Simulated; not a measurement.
# C₃H₉ClO₃Zr: single points with varied inputs

How do the results and run time of C₃H₉ClO₃Zr respond when the settings are drawn wide?

The runs use an electronic-structure code, Gaussian basis; the settings change from run to run.

1 further run of the same task is left out (for a known fault of the program).

### 1 The geometry

The geometry comes from an earlier relaxation with PBE0-D4 in a triple-zeta def2 set; it is a stationary point, not always the lowest conformer. Zr takes a core potential in def2 sets; no spin-orbit term is included.

17 atoms, charge 0, spin multiplicity 1.

Atoms are counted from 1 here; the program's logs count them from 0.

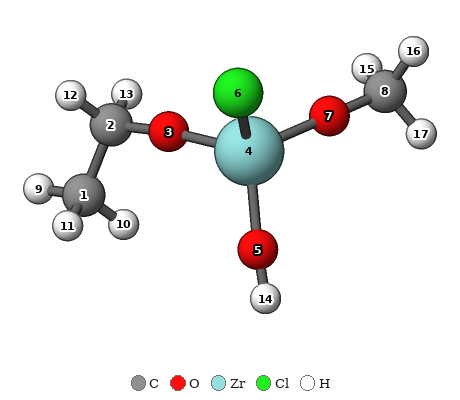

The geometry (carbon grey, oxygen red, zirconium light teal, chlorine green, hydrogen white); atoms are numbered from 1 in the order of the file.

### 2 BHLYP/STO-3G

Options: unrestricted orbitals, high accuracy.

in.yaml reads:

```yaml
crystal:
  periodic: [false, false, false]
  atoms:
    - {symbol: C, position_ang: [2.545307, 1.166888, 0.838094]}
    - {symbol: C, position_ang: [1.113777, 1.404700, 1.263875]}
    - {symbol: O, position_ang: [0.212357, 0.985252, 0.284950]}
    - {symbol: Zr, position_ang: [-0.860383, 0.262446, -1.113687]}
    - {symbol: O, position_ang: [0.252693, -0.288522, -2.574901]}
    - {symbol: Cl, position_ang: [-2.401794, 1.934953, -1.843341]}
    - {symbol: O, position_ang: [-1.840740, -1.225170, -0.437640]}
    - {symbol: C, position_ang: [-2.472730, -2.326978, 0.124559]}
    - {symbol: H, position_ang: [3.234620, 1.507339, 1.614817]}
    - {symbol: H, position_ang: [2.724092, 0.103518, 0.662151]}
    - {symbol: H, position_ang: [2.768258, 1.710277, -0.082797]}
    - {symbol: H, position_ang: [0.947236, 2.471313, 1.456581]}
    - {symbol: H, position_ang: [0.900299, 0.868816, 2.197029]}
    - {symbol: H, position_ang: [0.823154, -0.684334, -3.225816]}
    - {symbol: H, position_ang: [-2.182577, -2.445283, 1.173786]}
    - {symbol: H, position_ang: [-3.559381, -2.204287, 0.077770]}
    - {symbol: H, position_ang: [-2.204179, -3.240929, -0.415449]}
basis:
  gaussian: {orbitals: STO-3G}
magnetization: {spin_polarized: true, initial_magnetization: 0}
hamiltonian: {xc: {name: BHLYP}}
accuracy: high
```

Run with:

```
dft run in.yaml --threads 2 --pin off --events-out ev --progress --plain --max-ram 22528MiB --backend cpu
```

What it wrote:

```text
Functional definition: BHLYP
  name "BHLYP"
  cite "Becke, J. Chem. Phys. 98, 1372 (1993) doi:10.1063/1.464304"
  cite "Becke, Phys. Rev. A 38, 3098 (1988) doi:10.1103/PhysRevA.38.3098"
  cite "Lee, Yang & Parr, Phys. Rev. B 37, 785 (1988) doi:10.1103/PhysRevB.37.785"
  parameter a = 0.5
  exchange = (1 - a)*b88_x + a*exact_x
  correlation = lyp_c
1623 factors; integrals over basis functions are off by at most 2.5e-8 eV
mean field evaluation 1: about -117040.8204 eV, gradient 2.1e1 eV
mean field evaluation 2: about -117041.0516 eV, gradient 2.2e1 eV
mean field evaluation 4: about -117043.6110 eV, gradient 5.9e-1 eV
mean field evaluation 8: about -117043.6921 eV, gradient 4.3e-2 eV
mean field evaluation 16: about -117043.6921 eV, gradient 2.8e-6 eV
mean field -117043.69207956 eV, -4301.2763488599 hartree, gradient 6.6e-8 eV, S^2 0.000000; 0 other end points of the search recorded, 0 dependent functions left out
reference -117043.69211612 eV, -4301.2763502035 hartree; 54, 54 occupied and 21, 21 virtual orbitals, 1623 factors
Total energy: -117043.69211612 eV, -4301.2763502035 hartree
```

Run time: 9 s. Hardware: 2 threads of AMD EPYC 7R13, shared host.

⟨S²⟩ 0.000.

### 3 BHLYP/def2-SVP

Set apart from the defaults: finite nuclei, D3(BJ) with three-body dispersion.

Changes to in.yaml since step 2:

```diff
@@ -21,5 +21,4 @@
 basis:
-  gaussian: {orbitals: STO-3G}
-magnetization: {spin_polarized: true, initial_magnetization: 0}
-hamiltonian: {xc: {name: BHLYP}}
-accuracy: high
+  gaussian: {orbitals: def2-SVP, nuclear_model: gaussian}
+hamiltonian: {xc: {name: BHLYP}, dispersion: d3bjatm}
+output: {forces: true}
```

Same command.

What it wrote, cut to the lines that bear on the results:

```text
Functional definition: BHLYP
  name "BHLYP"
  cite "Becke, J. Chem. Phys. 98, 1372 (1993) doi:10.1063/1.464304"
  cite "Becke, Phys. Rev. A 38, 3098 (1988) doi:10.1103/PhysRevA.38.3098"
  cite "Lee, Yang & Parr, Phys. Rev. B 37, 785 (1988) doi:10.1103/PhysRevB.37.785"
[...]
1779 factors; integrals over basis functions are off by at most 1.5e-3 eV
[...]
mean field -23190.81035247 eV, -852.2465611573 hartree, gradient 3.9e-5 eV, S^2 0.000000; 0 other end points of the search recorded, 0 dependent functions left out
[...]
reference -23190.81062188 eV, -852.2465710581 hartree; 40, 40 occupied and 138, 138 virtual orbitals, 1779 factors
Total energy: -23191.35729525 eV, -852.2666609339 hartree
Atom 0 at     2.545307     1.166888     0.838094 Å, force    -0.068334     0.025073     0.052461 eV/Å
[...]
Atom 7 at    -2.472730    -2.326978     0.124559 Å, force     0.125954     0.257753    -0.144650 eV/Å
Atom 8 at     3.234620     1.507339     1.614817 Å, force     0.030433     0.003976     0.010109 eV/Å
Atom 9 at     2.724092     0.103518     0.662151 Å, force     0.001213    -0.029086    -0.011670 eV/Å
Atom 10 at     2.768258     1.710277    -0.082797 Å, force    -0.000022     0.010652    -0.029269 eV/Å
Atom 11 at     0.947236     2.471313     1.456581 Å, force     0.015123    -0.022458     0.015804 eV/Å
Atom 12 at     0.900299     0.868816     2.197029 Å, force     0.013164     0.022664    -0.010550 eV/Å
Atom 13 at     0.823154    -0.684334    -3.225816 Å, force    -0.137171     0.117631     0.126077 eV/Å
Atom 14 at    -2.182577    -2.445283     1.173786 Å, force    -0.009083    -0.015646     0.007194 eV/Å
Atom 15 at    -3.559381    -2.204287     0.077770 Å, force    -0.010282    -0.020443     0.010536 eV/Å
Atom 16 at    -2.204179    -3.240929    -0.415449 Å, force    -0.010379    -0.014589     0.010274 eV/Å
Dipole moment:     0.533736    -0.581972     0.278202 e Å
```

Run time: 7 s. Hardware: 2 threads of AMD EPYC 7R13, shared host.

Largest force 0.354 eV/Å, dipole 4.02 D.

### 4 LC-wPBE/def2-mTZVP

This run has charge -1, multiplicity 2, coordinates scaled by 1.12.

in.yaml reads:

```yaml
crystal:
  periodic: [false, false, false]
  atoms:
    - {symbol: C, position_ang: [2.850743, 1.306915, 0.938665]}
    - {symbol: C, position_ang: [1.247431, 1.573264, 1.415540]}
    - {symbol: O, position_ang: [0.237840, 1.103482, 0.319144]}
    - {symbol: Zr, position_ang: [-0.963629, 0.293939, -1.247329]}
    - {symbol: O, position_ang: [0.283017, -0.323144, -2.883889]}
    - {symbol: Cl, position_ang: [-2.690009, 2.167148, -2.064542]}
    - {symbol: O, position_ang: [-2.061629, -1.372190, -0.490157]}
    - {symbol: C, position_ang: [-2.769458, -2.606216, 0.139506]}
    - {symbol: H, position_ang: [3.622775, 1.688219, 1.808595]}
    - {symbol: H, position_ang: [3.050984, 0.115941, 0.741609]}
    - {symbol: H, position_ang: [3.100449, 1.915510, -0.092733]}
    - {symbol: H, position_ang: [1.060905, 2.767870, 1.631370]}
    - {symbol: H, position_ang: [1.008335, 0.973074, 2.460673]}
    - {symbol: H, position_ang: [0.921932, -0.766455, -3.612914]}
    - {symbol: H, position_ang: [-2.444486, -2.738716, 1.314641]}
    - {symbol: H, position_ang: [-3.986507, -2.468801, 0.087102]}
    - {symbol: H, position_ang: [-2.468681, -3.629840, -0.465303]}
basis:
  gaussian: {orbitals: def2-mTZVP}
total_charge: -1
magnetization: {spin_polarized: true, initial_magnetization: 1}
hamiltonian: {xc: {name: LC-wPBE}}
```

The command is unchanged.

What it wrote, cut to the lines that bear on the results:

```text
Functional definition: LC-wPBE
  name "LC-wPBE"
  cite "Vydrov & Scuseria, J. Chem. Phys. 125, 234109 (2006) doi:10.1063/1.2409292"
  cite "Heyd & Scuseria, J. Chem. Phys. 120, 7274 (2004) doi:10.1063/1.1668634"
  cite "Ernzerhof & Perdew, J. Chem. Phys. 109, 3313 (1998) doi:10.1063/1.476928"
  cite "Perdew, Burke & Ernzerhof, Phys. Rev. Lett. 77, 3865 (1996) doi:10.1103/PhysRevLett.77.3865"
  parent pbe
[...]
1954 factors; their error is unknown
769 factors; integrals over basis functions are off by at most 1.8e-5 eV
[...]
mean field -23199.03317759 eV, -852.5487444070 hartree, gradient 9.8e-6 eV, S^2 0.751994; 6 other end points of the search recorded, 0 dependent functions left out
reference -23199.03317761 eV, -852.5487444075 hartree; 41, 40 occupied and 170, 171 virtual orbitals, 1954 factors
Total energy: -23199.03317761 eV, -852.5487444075 hartree
```

It took 2.8 min on 2 threads of AMD EPYC 7R13, shared host; peak memory 1.2 GiB.

⟨S²⟩ 0.752.

### 5 wB97/cc-pVTZ-DK

Options: the search for lower states set to light.

in.yaml reads:

```yaml
crystal:
  periodic: [false, false, false]
  atoms:
    - {symbol: C, position_ang: [2.545307, 1.166888, 0.838094]}
    - {symbol: C, position_ang: [1.113777, 1.404700, 1.263875]}
    - {symbol: O, position_ang: [0.212357, 0.985252, 0.284950]}
    - {symbol: Zr, position_ang: [-0.860383, 0.262446, -1.113687]}
    - {symbol: O, position_ang: [0.252693, -0.288522, -2.574901]}
    - {symbol: Cl, position_ang: [-2.401794, 1.934953, -1.843341]}
    - {symbol: O, position_ang: [-1.840740, -1.225170, -0.437640]}
    - {symbol: C, position_ang: [-2.472730, -2.326978, 0.124559]}
    - {symbol: H, position_ang: [3.234620, 1.507339, 1.614817]}
    - {symbol: H, position_ang: [2.724092, 0.103518, 0.662151]}
    - {symbol: H, position_ang: [2.768258, 1.710277, -0.082797]}
    - {symbol: H, position_ang: [0.947236, 2.471313, 1.456581]}
    - {symbol: H, position_ang: [0.900299, 0.868816, 2.197029]}
    - {symbol: H, position_ang: [0.823154, -0.684334, -3.225816]}
    - {symbol: H, position_ang: [-2.182577, -2.445283, 1.173786]}
    - {symbol: H, position_ang: [-3.559381, -2.204287, 0.077770]}
    - {symbol: H, position_ang: [-2.204179, -3.240929, -0.415449]}
basis:
  gaussian: {orbitals: cc-pVTZ-DK}
hamiltonian: {xc: {name: wB97}}
scf: {lower_state_search: light}
```

Run with:

```
dft run in.yaml --threads 2 --pin off --events-out ev --progress --plain --max-ram 22528MiB --backend cuda --devices 0, --max-vram 18GiB
```

What it wrote, cut to the lines that bear on the results:

```text
Functional definition: wB97
  name "wB97"
  cite "Chai & Head-Gordon, J. Chem. Phys. 128, 084106 (2008) doi:10.1063/1.2834918"
  cite "Becke, J. Chem. Phys. 107, 8554 (1997) doi:10.1063/1.475007"
[...]
  # The coefficients of nought are those of the uniform gas.
[...]
      + integral(e_c_pw_opposite_spin*poly(b97_u_opposite, 1, cos1, cos2, cos3, cos4))
2354 factors; their error is unknown
698 factors; integrals over basis functions are off by at most 7.5e-5 eV
[...]
mean field -119900.08945428 eV, -4406.2470162454 hartree, gradient 5.5e-5 eV, S^2 0.000000; 0 other end points of the search recorded, 0 dependent functions left out
reference -119900.08943314 eV, -4406.2470154685 hartree; 54, 54 occupied and 363, 363 virtual orbitals, 2354 factors
Total energy: -119900.08943314 eV, -4406.2470154685 hartree
Relativity: scalar
```

It took 4.6 s on 1 × H100 (card shared with other runs) with 2 threads of AMD EPYC 7R13, shared host.

(Continued in part 2 of 2.)
